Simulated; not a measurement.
Run report: CF$_{3}$Si (charge +1), single-point calculation

System: CF$_{3}$Si, charge +1.
Method: RKS r2SCAN-D4/def2-TZVPP.

The geometry comes from this level: PBE0-D4/def2-TZVP.

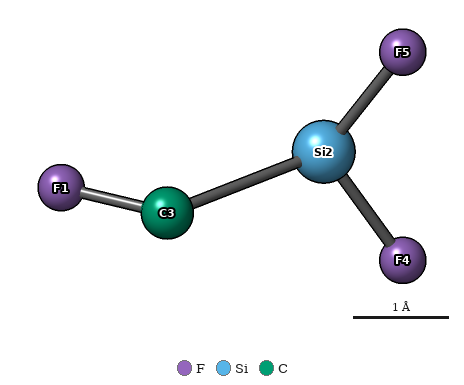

Fig. 1: The input geometry (ball-and-stick view, seen at a tilt; atoms are numbered from 1 in the order of the input). Bond lengths as drawn: C–F 1.22 Å, C–Si 2.04 Å and F–Si 1.54 Å.

## Summary

```csv
quantity,value
outcome,converged
total energy,−17055.0864 eV
mean-field energy,−17055.0676 eV
dispersion energy,−0.0188 eV
SCF solution under orbital rotations,stable
hardware,"2 threads of Intel Xeon @ 2.50GHz, 31 GiB of memory available, shared host"
wall time,2.7 s (CPU time 4.9 s)
peak memory,0.19 GiB
```

## The input
```yaml
crystal:
  periodic: [false, false, false]
  atoms:
    - {symbol: F, position_ang: [-0.928465, -0.977438, 1.636563]}
    - {symbol: Si, position_ang: [0.045471, 0.541966, -0.572397]}
    - {symbol: C, position_ang: [0.024614, -0.895558, 0.874092]}
    - {symbol: F, position_ang: [-0.032617, -0.022041, -2.007523]}
    - {symbol: F, position_ang: [1.139508, 1.611837, -0.366849]}
basis:
  gaussian: {orbitals: def2-TZVPP}
total_charge: 1
hamiltonian: {xc: r2scan, dispersion: d4}
```

Run as:
```bash
dft run in.yaml --threads 2 --pin off --events-out ev --progress --plain --max-ram 4352MiB
```

## Output
```
Functional definition: r2SCAN
  name "r2SCAN"
  cite "Furness, Kaplan, Ning, Perdew & Sun, J. Phys. Chem. Lett. 11, 8208 (2020) doi:10.1021/acs.jpclett.0c02405"
  cite "Furness, Kaplan, Ning, Perdew & Sun, J. Phys. Chem. Lett. 11, 9248 (2020) doi:10.1021/acs.jpclett.0c03077"
  parent r2scan
  parameter k0 = 0.174
  parameter k1 = 0.065
  parameter a1 = 4.9479
  exchange = r2scan_x(k0 = k0, k1 = k1, a1 = a1)
  correlation = r2scan_c
936 factors; their error is unknown
mean field evaluation 1: about -17043.9979 eV, gradient 9.1e1 eV
mean field evaluation 2: about -16995.7687 eV, gradient 2.0e2 eV
mean field evaluation 4: about -17053.5934 eV, gradient 2.1e1 eV
mean field evaluation 8: about -17055.0873 eV, gradient 1.6e-1 eV
mean field evaluation 16: about -17055.0676 eV, gradient 5.1e-4 eV
mean field -17055.06755741 eV, -626.7621723950 hartree, gradient 2.2e-5 eV, S^2 0.000000; 0 other end points of the search recorded, 0 dependent functions left out
reference -17055.06756578 eV, -626.7621727023 hartree; 23, 23 occupied and 143, 143 virtual orbitals, 936 factors
Total energy: -17055.08639977 eV, -626.7628648388 hartree
```
